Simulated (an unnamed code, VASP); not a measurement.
# Cross-check of SnAs between VASP and the unnamed code

One calculation is typed for both programs; each brings its own data sets and cutoff. How far apart do they land?

Program: the unnamed code. Level of theory: plane waves, with VASP 6.6.1 beside it; zone-centre phonons at LDA. Results are calculated unless marked as measured.

The database entry behind the starting cell differs from later determinations by our own check (an axis about 0.7 % short against later determinations), so it need not match the best structure at ambient conditions.

### 1. The structure

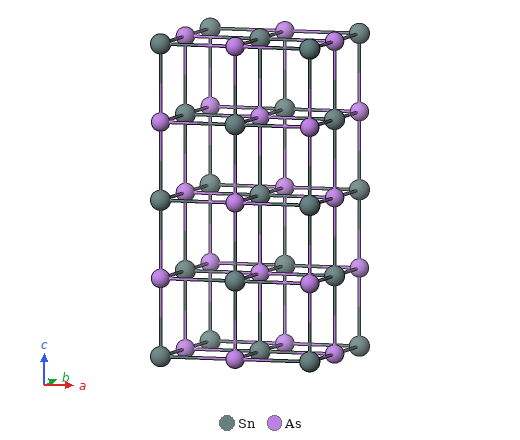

The cell as given, slightly off an axis (tin teal, arsenic purple). 1×1×2 cells are drawn. This picture shows the conventional cell, with its axes. Some periodic images of atoms are drawn too.

### 2. The unnamed code: zone-centre phonons, LDA

The unnamed code runs on its default PAW (the set named soft_2) files.

Second derivatives magnify differences that forces hide, and they need a tight electronic threshold.

Input file input.yaml:

```yaml
crystal:
  lattice:
    - [0.0, 2.8405, 2.8405]
    - [2.8405, 0.0, 2.8405]
    - [2.8405, 2.8405, 0.0]
  atoms:
    - { symbol: Sn, position: [0.0, 0.0, 0.0] }
    - { symbol: As, position: [0.5, 0.5, 0.5] }
hamiltonian:
  xc: lda
  pseudopotentials: { kind: paw }
kpoints:
  mp_grid: { grid: [12, 12, 12] }
scf:
  occupations: { method: methfessel_paxton, width: 0.15 }
phonons:
  method: dfpt
  qpoints: [[0, 0, 0]]
```

Launch:

```console
$ dft run input.yaml --threads 4 --pin off --max-ram 9216MiB --backend cpu --events-out ev --progress --plain --runs-dir out
```

Numbers of over 12 decimals in the logs are rounded to 6 here.

Output:

```text
Engine: dft, aarch64-unknown-linux-gnu
Pseudopotentials: kind: paw
Pseudopotential: Sn, paw, valence charge 14, recommended cutoff 420 eV (normal), Sn.paw
Pseudopotential: As, paw, valence charge 15, recommended cutoff 420 eV (normal), As.paw
Functional definition: SPW92
  exchange = slater_x
  correlation = pw_c
Crystal: 2 atoms, lattice volume = 45.837 Å³
Basis set: ecut = 420 eV, 893 PW (Γ), exchange–correlation on 54×54×54 points (8 copies of the dense FFT grid, shifted against one another)
Bands: 19, of which v1, the nominal top of the filled ones, is band 15 counted from 1 (14 counted from 0)
Symmetry: 48 space group operations
k-points: 163 of 1728 (irreducible under 8 space group operations, time reversal used)
Non-local potential: Sn, projectors of the file, l = 0: 2, l = 1: 2, l = 2: 2, l = 3: 2
Non-local potential: As, projectors of the file, l = 0: 2, l = 1: 2, l = 2: 3, l = 3: 1
PAW form: soft (Blöchl's): semilocal exchange-correlation on the pseudo side does not see the compensation charge
PAW frozen core: Sn, regenerated for the run's functional, and the local potential with it (the file was generated under x = pbe(κ = 0.804, μ = 0.219515), c = pbe(β = 0.066725))
PAW frozen core: As, regenerated for the run's functional, and the local potential with it (the file was generated under x = pbe(κ = 0.804, μ = 0.219515), c = pbe(β = 0.066725))
PAW one-centre angular grid: Sn, 590 points (default); XC on 64 Gauss nodes
PAW one-centre angular grid: As, 590 points (default); XC on 64 Gauss nodes
Initial density: superposition of atomic densities (neutral atoms: chi_scale 0, normalization atom), corrected by the library's trained network
Initial wavefunctions: pseudopotential atomic-orbital guess
Functional: x = slater, c = lda
SCF iter   1: F=—  HF=-10653.397697 eV  |F-HF|=—  |Δ(HF+E_count)|=         —  Δρ=5.90e-3  dr2=7.91e-3  ethr=1.77e-3  ⟨swp⟩=5.2  Hψ=14528  notcnv=0
preconditioner: auto → none  [insulator: Δε(μ)=0.131 eV  Ē_g=18.386 eV  σ=0.150 eV  W_gap=0.65  n_scr=14 (ndim 8)  ℏωp=23.9 eV  f_vac=0.000  D(μ)=0.36/eV (n_scr^D=0)  ε∞_Penn≈2.7]
SCF iter   2: F=—  HF=-10653.393056 eV  |F-HF|=—  |Δ(HF+E_count)|=   4.64e-3  S|Δr|=    0.00e0  Δρ=2.51e-3  dr2=1.32e-3  ethr=2.73e-5  ⟨swp⟩=2.3  Hψ=6639  notcnv=0
SCF iter   3: F=—  HF=-10653.392655 eV  |F-HF|=—  |Δ(HF+E_count)|=   4.01e-4  S|Δr|=    0.00e0  Δρ=3.95e-4  dr2=1.16e-4  ethr=4.55e-6  ⟨swp⟩=2.0  Hψ=3930  notcnv=0
SCF iter   4: F=—  HF=-10653.392604 eV  |F-HF|=—  |Δ(HF+E_count)|=   5.16e-5  S|Δr|=    0.00e0  Δρ=1.39e-4  dr2=5.09e-6  ethr=3.99e-7  ⟨swp⟩=2.0  Hψ=5437  notcnv=0
SCF iter   5: F=—  HF=-10653.392603 eV  |F-HF|=—  |Δ(HF+E_count)|=   6.49e-7  S|Δr|=    0.00e0  Δρ=3.43e-5  dr2=3.28e-7  ethr=1.75e-8  ⟨swp⟩=2.0  Hψ=4631  notcnv=0
SCF iter   6: F=—  HF=-10653.392603 eV  |F-HF|=—  |Δ(HF+E_count)|=   5.87e-8  S|Δr|=    0.00e0  Δρ=8.02e-6  dr2=1.51e-8  ethr=1.13e-9  ⟨swp⟩=2.0  Hψ=4533  notcnv=0
SCF iter   7: F=—  HF=-10653.392603 eV  |F-HF|=—  |Δ(HF+E_count)|=   5.40e-9  S|Δr|=    0.00e0  Δρ=1.10e-6  dr2=2.71e-10  ethr=5.20e-11  ⟨swp⟩=2.0  Hψ=4087  notcnv=0
SCF iter   8: F=-10653.392603 eV  HF=-10653.392603 eV  |F-HF|=1.82e-12  |Δ(HF+E_count)|=  3.82e-11  S|Δr|=    0.00e0  Δρ=1.72e-7  dr2=6.33e-12  ethr=1.00e-12  ⟨swp⟩=4.6  Hψ=14794  notcnv=0
SCF 1 converged in 8 iterations: F = -10653.392603 eV  dr2 = 6.33e-12
  greatest PAW one-centre occupation: 0.999 electrons in one spin orbital (limit 2), on the As atom at site 1 (counted from 0), in its partial waves of l = 2
DFPT response loops at Γ: preconditioner auto → Kerker (q_TF=auto, 2.528 Å⁻¹) (partly filled bands, converged f_vac=0.000); β = 1.00, the filter's whole step (`scf.mixing.beta` (0.50) is not read by the response loops under this deck's `scf.mixing.preconditioner`; to damp them name `kerker` or `kerker_dos`, under which they read `scf.mixing.beta`, and type it under 1.00, their step now; both keys bind the ground state too); Broyden in place of MSR1
SCF converged after 8 iterations
Stability not checked: this state was not tested for a lower state beside it, because cold or Methfessel-Paxton smearing, or corrected tetrahedra, fill the levels in a way that the test cannot read (fill_not_monotonic; see scf.lower_state_search)
Free energy (F): -10653.392603 eV
Harris-Foulkes:  -10653.392603 eV  (|F-HF|=1.82e-12)
Internal energy: -10653.393137 eV  (E = F + TS)
E sigma→0 (E₀):  -10653.392736 eV
Entropy (-TS):   0.000534 eV (0.267 meV/atom)
Fermi energy:    11.155457 eV
--- Per-component energies (eV) ---
  E_band       = -297.947141
  E_kinetic    = 292.500647
  E_local      = -2453.077358  (includes V_loc(G=0)·N_el)
  E_nonlocal   = -693.295725
  E_hartree    = 1431.572137
  E_xc         = -458.881813
  E_vxc        = -179.340539  (∫ρ·V_xc dr)
  E_paw        = -5748.384305  (= ΣΔE_a)
  E_vpaw       = -127.878386  (= ΣTr[D̂ρ^β])
  E_aug_tail   = 0.000010  (compensation charges beyond the density's cutoff)
  E_ewald      = -3026.326858
  E_core_change = 2.500128  (= ΣΔE_core)
  E_smearing   = 0.000534  (= −TS)
  E_closure    = 0.000000  (closes the sum)
  Σ components = -10653.392603   (vs F -10653.392603, Δ=0.00e0)
--- Band table (eV; the first three rows and the last of 163) ---
  k-point 0: bands = [... 11 lower, 8.4271, 10.0006, 10.0006, 10.0006, 16.6228, 16.6228, 16.6228, 17.2299]
  k-point 1: bands = [... 11 lower, 7.6873, 10.0103, 10.0103, 10.5753, 16.0764, 16.0829, 16.0829, 17.2266]
  k-point 2: bands = [... 11 lower, 6.4312, 10.0480, 10.0480, 11.3151, 15.0986, 15.0986, 15.2582, 17.2661]
  k-point 162: bands = [... 11 lower, 3.9093, 6.1884, 6.1884, 12.0479, 13.2854, 17.1576, 17.1576, 20.0554]
--- Phonons (Γ-DFPT): 2 representative perturbations + reference, on 163 of 1728 k-points (Σ response iterations 5) ---
  k mesh reduced under 8 symmetry operations, with k and −k counted as one. Each operation leaves every solved perturbation unchanged. A smaller set is not used because it would not reduce the number of displacements times k-points to solve
  ASR residual: 3.544e-4 → 0.000e0 eV/Å²; symmetrization residual: 1.462e-6 eV/Å²
  ASR residual per site (eV/Å²): 3.54e-4 5.97e-5
  Γ frequencies (cm⁻¹): 0.00 0.00 0.00 92.42 92.42 92.42
  non-analytic LO–TO correction: not included (Born effective charges unavailable; polar crystals: no LO–TO splitting at Γ)
--- Phonons (arbitrary-q DFPT): 1 explicit q-point ---
  q = [0, 0, 0] (of the zone-centre solve; hermiticity 2.03e-6, symmetrization 1.23e-12): -0.00 0.00 0.00 92.42 92.42 92.42
  sum rule: each row above includes the acoustic sum rule's correction from the zone centre's row sums; it moved no ω² by more than (0.90 cm⁻¹)²
```

Elapsed: 11 s, on 4 threads of Arm Neoverse V1, shared host; peak memory 0.7 GiB.

### 3. VASP: zone-centre phonons, LDA

The same cell, functional (in two slightly different forms), mesh and smearing now go to VASP, with its own data sets and cutoff.

Lines of VASP's logs that name or quote its potential files are left out.

Input file INCAR:

```
SYSTEM = SnAs
PREC = Accurate
ENCUT = 450
EDIFF = 1E-08
NELM = 100
ISMEAR = 1
SIGMA = 0.15
LREAL = .FALSE.
ALGO = Normal
GGA = CA
NBANDS = 15
LORBIT = 11
LWAVE = .FALSE.
LCHARG = .FALSE.
KPAR = 2
IBRION = 8
ISIF = 2
```

Input file POSCAR:

```
SnAs
1.0
    0.0000000000      2.8405000000      2.8405000000
    2.8405000000      0.0000000000      2.8405000000
    2.8405000000      2.8405000000      0.0000000000
Sn As
1 1
Direct
    0.0000000000      0.0000000000      0.0000000000
    0.5000000000      0.5000000000      0.5000000000
```

Input file KPOINTS:

```
Automatic mesh
0
Gamma
12 12 12
0 0 0
```

PAW data sets: Sn_d and As (LDA family, release 64).

Launch:

```console
$ mpirun -np 2 vasp_std
```

Output:

```text
[banner, memory and clock lines left out]
running    2 mpi-ranks, on    1 nodes
 distrk:  each k-point on    1 cores,    2 groups
 distr:  one band on    1 cores,    1 groups

 POSCAR found type information on POSCAR SnAs
 POSCAR found :  2 types and       2 ions
 LDA part: xc-table for (Slater(with rela. corr.)+CA(PZ))
 , standard interpolation
 POSCAR, INCAR and KPOINTS ok, starting setup
 FFT: planning ... GRIDC
 FFT: planning ... GRID_SOFT
 FFT: planning ... GRID
 WAVECAR not read
 entering main loop
       N       E                     dE             d eps       ncg     rms          rms(c)
DAV:   1     0.109302181366E+03    0.10930E+03   -0.85797E+03  2223   0.145E+03
DAV:   2    -0.166000655598E+01   -0.11096E+03   -0.10805E+03  2328   0.348E+02
DAV:   3    -0.100121580565E+02   -0.83522E+01   -0.83100E+01  2783   0.849E+01
DAV:   4    -0.101899451187E+02   -0.17779E+00   -0.17774E+00  2496   0.136E+01
DAV:   5    -0.101961210965E+02   -0.61760E-02   -0.61758E-02  3170   0.237E+00    0.293E+00
DAV:   6    -0.100848847140E+02    0.11124E+00   -0.19887E-01  3265   0.451E+00    0.174E+00
DAV:   7    -0.100728995371E+02    0.11985E-01   -0.46946E-02  2891   0.155E+00    0.563E-01
DAV:   8    -0.100711569933E+02    0.17425E-02   -0.41225E-03  2756   0.732E-01    0.705E-02
DAV:   9    -0.100711047780E+02    0.52215E-04   -0.34663E-04  2766   0.216E-01    0.628E-02
DAV:  10    -0.100711052781E+02   -0.50008E-06   -0.26512E-05  2629   0.378E-02    0.351E-02
DAV:  11    -0.100711039414E+02    0.13367E-05   -0.64322E-06  3199   0.228E-02    0.103E-02
DAV:  12    -0.100711039920E+02   -0.50597E-07   -0.12878E-06  2867   0.139E-02    0.324E-03
DAV:  13    -0.100711039854E+02    0.66302E-08   -0.40336E-08  2538   0.193E-03
   1 F= -.10071104E+02 E0= -.10071290E+02  d E =0.557982E-03
 Linear response reoptimize wavefunctions to high precision
DAV:   1    -0.100711039673E+02    0.18134E-07   -0.66064E-08  3011   0.307E-03
DAV:   2    -0.100711039677E+02   -0.45247E-09   -0.39234E-09  2496   0.405E-04
DAV:   3    -0.100711039677E+02    0.15007E-10   -0.18135E-11  1556   0.434E-05
 Linear response DOF=           2
 Linear response progress:
  Degree of freedom:   1/  2
       N       E                     dE             d eps       ncg     rms          rms(c)
RMM:   1    -0.214064167514E+00   -0.21406E+00    0.58865E-01  5930   0.123E+01
RMM:   2    -0.220043477973E+00   -0.59793E-02   -0.11627E-02  8595   0.961E-01    0.546E-02
RMM:   3    -0.220084310280E+00   -0.40832E-04   -0.91681E-04  9192   0.253E-01    0.284E-02
RMM:   4    -0.219980462100E+00    0.10385E-03   -0.59879E-05  9387   0.687E-02    0.926E-03
RMM:   5    -0.219961058275E+00    0.19404E-04   -0.83467E-06  9446   0.223E-02    0.289E-03
RMM:   6    -0.219963421411E+00   -0.23631E-05   -0.14479E-06  9663   0.730E-03    0.125E-03
RMM:   7    -0.219964240072E+00   -0.81866E-06   -0.33170E-07  9732   0.284E-03    0.705E-04
RMM:   8    -0.219963246650E+00    0.99342E-06    0.78269E-07  9413   0.120E-03    0.837E-05
RMM:   9    -0.219962837777E+00    0.40887E-06    0.11228E-06  9981   0.563E-04    0.475E-05
RMM:  10    -0.219962880610E+00   -0.42833E-07    0.12524E-06 10352   0.271E-04    0.529E-05
RMM:  11    -0.219962812432E+00    0.68178E-07    0.72154E-07  9919   0.145E-04    0.406E-05
RMM:  12    -0.219962710572E+00    0.10186E-06    0.38827E-07  9787   0.778E-05    0.385E-05
RMM:  13    -0.219962639567E+00    0.71005E-07    0.19371E-07  9676   0.452E-05    0.339E-05
RMM:  14    -0.219962518507E+00    0.12106E-06    0.98414E-08  9527   0.319E-05    0.236E-05
RMM:  15    -0.219962469972E+00    0.48535E-07    0.43522E-08 10106   0.206E-05    0.192E-05
RMM:  16    -0.219962372491E+00    0.97481E-07    0.23934E-08  9881   0.183E-05    0.101E-05
RMM:  17    -0.219962291179E+00    0.81311E-07    0.70308E-09 10372   0.162E-05    0.225E-06
RMM:  18    -0.219962279794E+00    0.11385E-07    0.26265E-09  8899   0.115E-05    0.115E-06
RMM:  19    -0.219962270200E+00    0.95941E-08    0.13156E-09  7254   0.102E-05    0.173E-07
 first order change of Fermi-energy  -0.34292E-03
 force on displaced ion       1 direction 1 :  -1.479   0.000   0.000
 Linear response progress:
  Degree of freedom:   2/  2
       N       E                     dE             d eps       ncg     rms          rms(c)
RMM:   1    -0.432308000116E-01   -0.43231E-01    0.74359E-02 10233   0.103E+00
RMM:   2    -0.441229982326E-01   -0.89220E-03   -0.16777E-03  8899   0.222E-01    0.632E-02
RMM:   3    -0.442524948794E-01   -0.12950E-03   -0.14416E-04  9064   0.630E-02    0.346E-02
RMM:   4    -0.444614952074E-01   -0.20900E-03   -0.28077E-05  9103   0.321E-02    0.572E-03
RMM:   5    -0.444935079250E-01   -0.32013E-04   -0.17026E-06  9226   0.894E-03    0.228E-03
RMM:   6    -0.444827810509E-01    0.10727E-04   -0.10151E-07  9286   0.225E-03    0.983E-04
RMM:   7    -0.444801102530E-01    0.26708E-05   -0.49884E-09  9389   0.615E-04    0.665E-05
RMM:   8    -0.444800080585E-01    0.10219E-06    0.68641E-08  9705   0.153E-04    0.178E-05
RMM:   9    -0.444799509254E-01    0.57133E-07    0.22771E-07  9873   0.497E-05    0.507E-06
RMM:  10    -0.444799544041E-01   -0.34787E-08   -0.83246E-08 10120   0.141E-05    0.277E-06
 first order change of Fermi-energy   0.70732E-03
 force on displaced ion       2 direction 1 :  -1.495   0.000   0.000
 Linear response finished
```

Parts of OUTCAR (step 3):

```text
ion  position               nearest neighbor table
   1  0.000  0.000  0.000-   2 2.84   2 2.84   2 2.84   2 2.84   2 2.84   2 2.84
   2  0.500  0.500  0.500-   1 2.84   1 2.84   1 2.84   1 2.84   1 2.84   1 2.84

  LATTYP: Found a face centered cubic cell.
 ALAT       =     5.6810000000

 Subroutine GETGRP returns: Found 48 space group operations
 (whereof 48 operations were pure point group operations)

The static configuration has the point symmetry O_h .

 Found     72 irreducible k-points:

   k-points           NKPTS =     72   k-points in BZ     NKDIM =     72   number of bands    NBANDS=     15

   dimension x,y,z NGX =    28 NGY =   28 NGZ =   28
   dimension x,y,z NGXF=    56 NGYF=   56 NGZF=   56

   ENCUT  =  450.0 eV  33.07 Ry    5.75 a.u.   6.95  6.95  6.95*2*pi/ulx,y,z

   NELECT =      19.0000    total number of electrons

 k-points in reciprocal lattice and weights: Automatic mesh
   0.00000000  0.00000000  0.00000000       0.001
   0.08333333  0.00000000  0.00000000       0.005
   0.16666667  0.00000000  0.00000000       0.005
   0.25000000  0.00000000  0.00000000       0.005
   0.33333333  0.00000000  0.00000000       0.005
   0.41666667  0.00000000  0.00000000       0.005
   0.50000000  0.00000000  0.00000000       0.002
   0.08333333  0.08333333  0.00000000       0.003
   0.16666667  0.08333333  0.00000000       0.014
[...]
-0.33333333  0.50000000  0.16666667       0.007
  -0.25000000  0.50000000  0.25000000       0.003

 average (electrostatic) potential at core
       1 -99.6489       2 -50.7721

  Total       -0.0888085     -0.0888085     -0.0888085      0.0000000      0.0000000     -0.0000000
  in kB       -3.1042090     -3.1042090     -3.1042090      0.0000000      0.0000000     -0.0000000
  external PRESSURE =      -3.1042090 kB  Pullay stress =       0.0000000 kB

  energy-cutoff  :      450.00
  volume of cell :       45.84
      direct lattice vectors                 reciprocal lattice vectors
     0.000000000  2.840500000  2.840500000    -0.176025348  0.176025348  0.176025348
     2.840500000  0.000000000  2.840500000     0.176025348 -0.176025348  0.176025348
     2.840500000  2.840500000  0.000000000     0.176025348  0.176025348 -0.176025348

 POSITION                                       TOTAL-FORCE (eV/Angst)
 -----------------------------------------------------------------------------------
      0.00000      0.00000      0.00000        -0.000000     -0.000000      0.000000
      2.84050      2.84050      2.84050         0.000000      0.000000     -0.000000
 -----------------------------------------------------------------------------------
    total drift:                               -0.000000      0.000000      0.000000

 Eigenvectors and eigenvalues of the dynamical matrix
 ----------------------------------------------------

   1 f  =    2.814901 THz    17.686546 2PiTHz   93.895000 cm-1    11.641491 meV
             X         Y         Z           dx          dy          dz
      0.000000  0.000000  0.000000     0.619976    0.000000    0.000000
      2.840500  2.840500  2.840500    -0.784621   -0.000000    0.000000

   2 f  =    2.814901 THz    17.686546 2PiTHz   93.895000 cm-1    11.641491 meV
             X         Y         Z           dx          dy          dz
      0.000000  0.000000  0.000000    -0.000000    0.619976   -0.000000
      2.840500  2.840500  2.840500     0.000000   -0.784621    0.000000

   3 f  =    2.814901 THz    17.686546 2PiTHz   93.895000 cm-1    11.641491 meV
             X         Y         Z           dx          dy          dz
      0.000000  0.000000  0.000000     0.000000    0.000000   -0.619976
      2.840500  2.840500  2.840500     0.000000    0.000000    0.784621

   4 f/i=    0.007402 THz     0.046510 2PiTHz    0.246915 cm-1     0.030614 meV
             X         Y         Z           dx          dy          dz
      0.000000  0.000000  0.000000    -0.724510    0.272104   -0.129131
      2.840500  2.840500  2.840500    -0.572478    0.215006   -0.102034

   5 f/i=    0.007402 THz     0.046510 2PiTHz    0.246915 cm-1     0.030614 meV
             X         Y         Z           dx          dy          dz
      0.000000  0.000000  0.000000     0.152890    0.042426   -0.768411
      2.840500  2.840500  2.840500     0.120807    0.033523   -0.607167

   6 f/i=    0.007402 THz     0.046510 2PiTHz    0.246915 cm-1     0.030614 meV
             X         Y         Z           dx          dy          dz
      0.000000  0.000000  0.000000    -0.259500   -0.734704   -0.092197
      2.840500  2.840500  2.840500    -0.205046   -0.580533   -0.072851

 ELASTIC MODULI CONTR FROM IONIC RELAXATION (kBar)
 Direction    XX          YY          ZZ          XY          YZ          ZX
 --------------------------------------------------------------------------------
 XX           0.0000      0.0000      0.0000      0.0000      0.0000      0.0000
 YY           0.0000      0.0000      0.0000      0.0000      0.0000      0.0000
 ZZ           0.0000      0.0000      0.0000      0.0000      0.0000      0.0000
 XY           0.0000      0.0000      0.0000      0.0000      0.0000      0.0000
 YZ           0.0000      0.0000      0.0000      0.0000      0.0000      0.0000
 ZX           0.0000      0.0000      0.0000      0.0000      0.0000      0.0000
 --------------------------------------------------------------------------------
```

### 4. Comparison

Known differences besides the PAW data sets themselves: the two LDA forms differ slightly; the data sets hold 29 valence electrons in the unnamed code (default PAW (the set named soft_2) files) and 19 in VASP; the cutoff is 420 eV in the unnamed code and 450 eV in VASP; the unnamed code makes its cores anew for this functional, VASP keeps those of its LDA data sets. Total energies have different zeros and are not compared.

Both answers:

```tsv
quantity	unnamed code	VASP	difference
mode 4 to 6 (cm⁻¹)	92.4	93.9	-1.57 %
```

### 5. Results

| Property | Result |
| --- | --- |
| difference in mode 4 to 6 (zone-centre phonons, LDA) | -1.6 % |

In words: The difference in mode 4 to 6 is -1.6 % (zone-centre phonons, LDA), within the 3 % picked in this series as the mark of a large difference. How closely two codes agree says nothing of how well the functional describes the real material.

[Lines on the potential files, build, host, timing and source positions are cut from VASP's logs without a mark.]

[Logs are printed without paths, hosts, clocks, repeated set-up lines and the standing remarks that a program may print on its own settings, such as how far it seeks lower states.]

[Hosts, paths, dates, database ids (printed as entryN), source tags and the programs' standing remarks are cut or masked in the printed files.]
